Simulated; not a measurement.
# CeAg (Pm-3m): phonons and vibrational spectra, part 2 of 2

The cell of CeAg (Pm-3m) is at rest. What are its phonons? After the zone centre comes a 4×4×4 q mesh on a 12×12×12 k mesh.

DFT PBEsol, scalar-relativistic, plane waves, PAW.

So far. Step 2 (Zone-centre response): Before it was imposed, the acoustic sum rule was missed by 1.0e-4 eV/Å². Small misses are needed for a sound result but don't prove that mesh and cutoff are converged. The lowest optical mode is real, 110 cm⁻¹.

In doubt: a part-filled 4f shell, where there is one, can sit in one of many states, so energies may not be the lowest and differences between runs may mislead; derivatives with an open 4f shell can jump between states, which bears on forces and vibrations.

### Step 3. The dispersion (continued)

Frequencies (cm⁻¹) solved at each irreducible wavevector; negative means imaginary. Frequencies by wavevector, by row:

| q in reciprocal lattice units | star | mode 1 | mode 2 | mode 3 | mode 4 | mode 5 | mode 6 |
| --- | --- | --- | --- | --- | --- | --- | --- |
| 0 0 0 | 1 | 0 | 0 | 0 | 110.2 | 110.2 | 110.2 |
| 0 0 0.25 | 6 | 39.1 | 39.1 | 53.1 | 98.6 | 103.1 | 103.1 |
| 0 0 -0.5 | 3 | 70.1 | 70.1 | 75.4 | 84.6 | 84.6 | 93.4 |
| 0 0.25 0.25 | 12 | -29.3 | 52.1 | 65.2 | 88.4 | 96.6 | 112.2 |
| 0 0.25 -0.5 | 12 | -33.4 | 33.5 | 67.6 | 84.3 | 105.6 | 112.5 |
| 0 -0.5 -0.5 | 3 | -51.1 | -51.1 | 66.6 | 83.4 | 117.2 | 117.2 |
| 0.25 0.25 0.25 | 8 | 29.8 | 29.8 | 40.8 | 100 | 103.5 | 103.5 |
| 0.25 0.25 -0.5 | 12 | -25.2 | 34.3 | 66.8 | 82.4 | 103.2 | 110.9 |
| 0.25 -0.5 -0.5 | 6 | 14.6 | 14.6 | 61.1 | 82.2 | 109.3 | 109.3 |
| -0.5 -0.5 -0.5 | 1 | 74 | 74 | 74 | 89.3 | 89.3 | 89.3 |

Interpolated from a 4×4×4 q mesh. Phonon branches along the path, in cm⁻¹:

```
    point  branch 1  branch 2  branch 3  branch 4  branch 5  branch 6
        Γ         0         0         0       110       110       110
        X        70        70        75        85        85        93
        M       -51       -51        67        83       117       117
        Γ         0         0         0       110       110       110
        R        74        74        74        89        89        89
        X        70        70        75        85        85        93
jump to R        74        74        74        89        89        89
        M       -51       -51        67        83       117       117
```

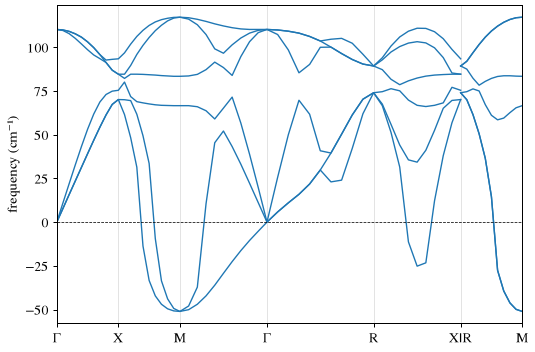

Phonon branches along the path.

The phonon density of states has structure finer than the step of the table below, so its rows give means over 10 cm⁻¹, whole bins alone (the curve runs from -51 to 117 cm⁻¹). Peaks (cm⁻¹: height): 65.0: 0.0870, 85.0: 0.134, 109.0: 0.175.

Tetrahedra on a 20×20×20 mesh, mean over bins of 2 cm-1. Interpolated from a 4×4×4 q mesh. Table of phonon density of states by wavenumber; means over each step:

| wavenumber (cm⁻¹) | phonon density of states (1/cm⁻¹/cell) |
| --- | --- |
| -40 | 0.0154 |
| -30 | 0.0194 |
| -20 | 0.0187 |
| -10 | 0.0125 |
| 0 | 0.0123 |
| 10 | 0.0121 |
| 20 | 0.0164 |
| 30 | 0.0259 |
| 40 | 0.0291 |
| 50 | 0.0318 |
| 60 | 0.0601 |
| 70 | 0.0376 |
| 80 | 0.0364 |
| 90 | 0.0687 |
| 100 | 0.0749 |
| 110 | 0.116 |

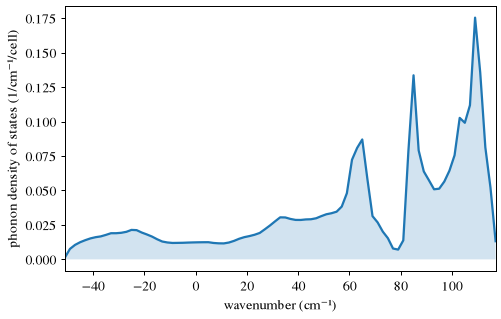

Phonon density of states, plotted against wavenumber.

The partial phonon density of states has structure finer than the step of the table below, so its rows give means over 10 cm⁻¹, whole bins alone (the curve runs from -60.6 to 131 cm⁻¹). Peaks (cm⁻¹: height): Ag -14.9: 0.0136, 32.0: 0.0207, 84.9: 0.0833, 108.9: 0.0698; Ce -14.9: 0.0144, 32.0: 0.0216, 64.4: 0.0622, 108.9: 0.0700.

Phonopy on the run's constants, 15x15x15 mesh, Gaussian sigma 2.0 cm-1. Interpolated from a 4×4×4 q mesh. Table of partial phonon density of states by wavenumber; means over each step; values in 1/cm⁻¹/cell:

```csv
wavenumber (cm⁻¹),Ag,Ce
-50,0.00308,0.00263
-40,0.00856,0.00776
-30,0.00976,0.00944
-20,0.0113,0.0117
-10,0.00735,0.00817
0,7.7e-4,8.9e-4
10,0.00456,0.00528
20,0.00861,0.00927
30,0.0151,0.0156
40,0.0114,0.0136
50,0.0142,0.0195
60,0.0140,0.0444
70,0.00798,0.0300
80,0.0330,0.00685
90,0.0487,0.0175
100,0.0409,0.0344
110,0.0553,0.0568
120,0.00508,0.00598
```

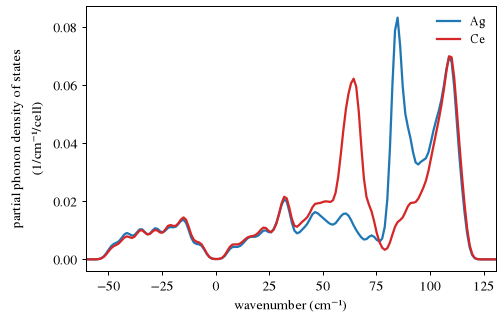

Partial phonon density of states, plotted against wavenumber.

Second derivatives of the energy by pair, one row for each kind of neighbour of each atom listed. Each entry sums the pair over the periodic images of the supercell that the q mesh stands for, and in a polar crystal it holds the long-range dipole part too. Force constants by pair, by row:

| atom | neighbour | distance (Å) | third of the trace (eV/Å²) | along the pair's line (eV/Å²) |
| --- | --- | --- | --- | --- |
| Ce1 | itself | 0 | 2.865 | – |
| Ce1 | Ag | 3.164 | -0.3181 | -1.246 |
| Ce1 | Ce | 3.653 | -0.0425 | -0.3187 |
| Ce1 | Ce | 5.167 | 0.012 | -0.0058 |
| Ce1 | Ag | 6.058 | -0.008 | -0.0316 |
| Ce1 | Ce | 6.328 | -0.0323 | -0.0241 |
| Ce1 | Ce | 7.307 | 0.0848 | 0.2859 |
| Ag2 | itself | 0 | 2.495 | – |
| Ag2 | Ce | 3.164 | -0.3181 | -1.246 |
| Ag2 | Ag | 3.653 | 0.0608 | 0.1876 |
| Ag2 | Ag | 5.167 | 0.0029 | 1.00e-4 |
| Ag2 | Ce | 6.058 | -0.008 | -0.0316 |
| Ag2 | Ag | 6.328 | -0.0137 | -0.0378 |
| Ag2 | Ag | 7.307 | -0.0296 | -0.0646 |

Symmetry leaves 10 wavevectors to solve. The lowest mode among them, the acoustic zeros apart, lies at q = (0, -0.5, -0.5) and is imaginary, 51.1i cm⁻¹, so the energy falls along it.

### Step 4. Outcome

| Property | Result |
| --- | --- |
| space group (within 0.01 Å) | Pm-3m |
| volume per atom | 24.4 Å³ |
| electronic character | no gap on this mesh |
| highest optical mode at the zone centre (no LO-TO term) | 110 cm⁻¹ |
| lowest optical zone-centre mode | 110 cm⁻¹ |
| lowest mode on the q mesh (acoustic modes at Γ apart) | -51.1 cm⁻¹ |
| highest frequency on the path or at a solved wavevector | 117 cm⁻¹ |
| imaginary modes on the 4×4×4 q mesh | yes |
| net magnetic moment of the cell as run | 1.01 μB |

Modes are clearly imaginary (beyond 10i cm⁻¹) at 4 of the 10 irreducible wavevectors, most at q = (0, -0.5, -0.5) (51.1i cm⁻¹), so this structure is not a minimum of the energy. The optical modes at Γ form one degenerate level at 110 cm⁻¹. The ferromagnetic order comes from parallel starting moments and need not be the ground state. With no gap, or one that is small against the smearing, the frequencies hang on the k mesh and the smearing, most of all near Kohn anomalies. The 4f shell is treated without a U, so valence and screening may be off. Spin-orbit coupling is left out, which can matter for the heavy elements here. These are harmonic frequencies at zero temperature: anharmonic shifts, linewidths and thermal expansion are left out.

Run times and hardware (DFPT phonons, PBEsol, spin-polarised, CeAg, 2 atoms, k-mesh 12×12×12, cutoff 420 eV), all on 8 threads of Arm Neoverse V2, shared host:

| q-mesh | wall time |
| --- | --- |
| – | 20 s |
| 4×4×4 | 9.2 min |

[Logs are printed without paths, hosts, clocks, repeated set-up lines and the standing remarks that a program may print on its own settings, such as how far it seeks lower states.]

[Hosts, paths, dates, database ids (printed as entryN), source tags and the programs' standing remarks are cut or masked in the printed files.]
